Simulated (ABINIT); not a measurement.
Related calculations, starting from ZnSe (Stilleite).

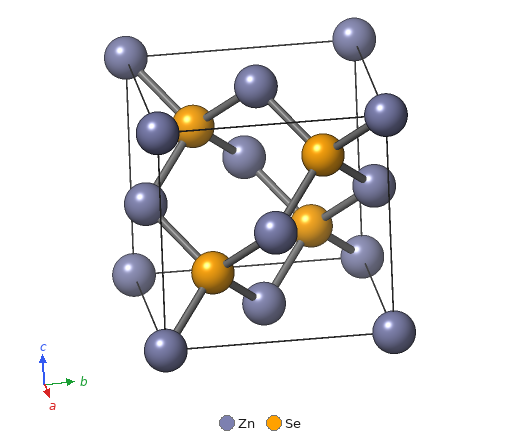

The structure (zinc blue, selenium orange). Bonds to atoms that aren't drawn are left out. Some periodic images of atoms are drawn too.

```xyz
2
Lattice="0.0000 2.8338 2.8338 2.8338 0.0000 2.8338 2.8338 2.8338 0.0000" Properties=species:S:1:pos:R:3 pbc="T T T"
Zn    0.0000    0.0000    0.0000
Se    1.4169    1.4169    1.4169
```

The cell and positions come from the Crystallography Open Database and are kept as given unless a step says otherwise.

One G0W0 run on LDA (4×4×4 mesh, 119 bands, screening to 130.6 eV, Godby-Needs plasmon pole) corrected all points of the mesh. The rows give the highest filled level at some of them and its correction, each set counted from its own valence top. Program: ABINIT 10.8.3.

```
               k point  LDA level (eV)  correction (eV)
(-0.250, 0.500, 0.250)          -2.695           -0.214
 (0.500, 0.500, 0.000)          -2.199           -0.201
 (0.500, 0.250, 0.000)          -1.602           -0.152
 (0.250, 0.250, 0.000)          -1.261           -0.122
(-0.250, 0.250, 0.000)         -0.9162           -0.086
                     Γ               0            0.000
```

Fit the values against the LDA level by a straight line and predict the withheld point, (0.250, 0.000, 0.000) (LDA level = -0.4803). How good is the prediction?

Least squares: the means are x = -1.445 and y = -0.129 eV; Σ(x − x̄)(y − ȳ) = 0.3749 and Σ(x − x̄)² = 4.557, so the slope is 0.08227.

correction: -0.010 +0.0823 x eV, with an r.m.s. residual of 0.011 eV. It predicts -0.050 eV; the run gave -0.046 eV, a miss of +0.004 eV, 2 % of the range of the series. The prediction is good.

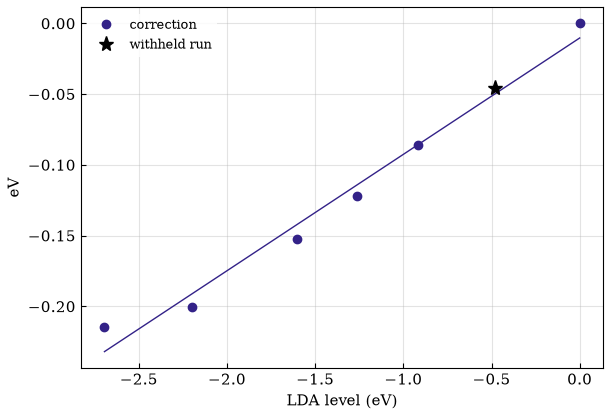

The fit and the withheld run.

A rigid shift has slope zero. Here the highest filled band is stretched by 8.2 %, and over these points the correction spans 0.21 eV.

Limits: not at the basis limit; no spin-orbit coupling; coarse k mesh.

Wall times in the study that this comes from, which may hold more runs than are used here (ABINIT, LDA, ZnSe, 2 atoms, cutoff 48 Ha), all on 4 MPI ranks of Arm Neoverse V2, shared host:

| run | k-mesh | bands | screening cutoff | frequencies | wall time |
| --- | --- | --- | --- | --- | --- |
| SCF | 6×6×6 | – | – | – | 22 s |
| states at fixed density | 4×4×4 | 129 | – | – | 36 s |
| screening | 4×4×4 | 119 | 4.8 Ha | plasmon pole | 43 s |
| G0W0 self-energy | 4×4×4 | 119 | 4.8 Ha | plasmon pole | 2.3 min |

Each time is that of one step. Some steps read the files of earlier runs, which need not all be listed here.

[Paths, hosts, dates, memory and timing lines, banners, echoed tables and standing remarks are left out of the program output.]

[Logs are printed without paths, hosts, clocks, repeated set-up lines and the standing remarks that a program may print on its own settings, such as how far it seeks lower states.]

[Runs of the session that timed out or met a known fault of the program may be left out.]

[Hosts, paths, dates, database ids (printed as entryN), source tags and the programs' standing remarks are cut or masked in the printed files.]

[G0W0 gaps are taken among the corrected bands and points alone; a level outside them can change the order at an edge.]

[Where the unnamed code stands beside ABINIT at settings called matched, ABINIT's density can come from a denser mesh and the files from another edition; pairs whose starting gaps differed by over 0.03 eV were left out, so agreement reads better than it is.]
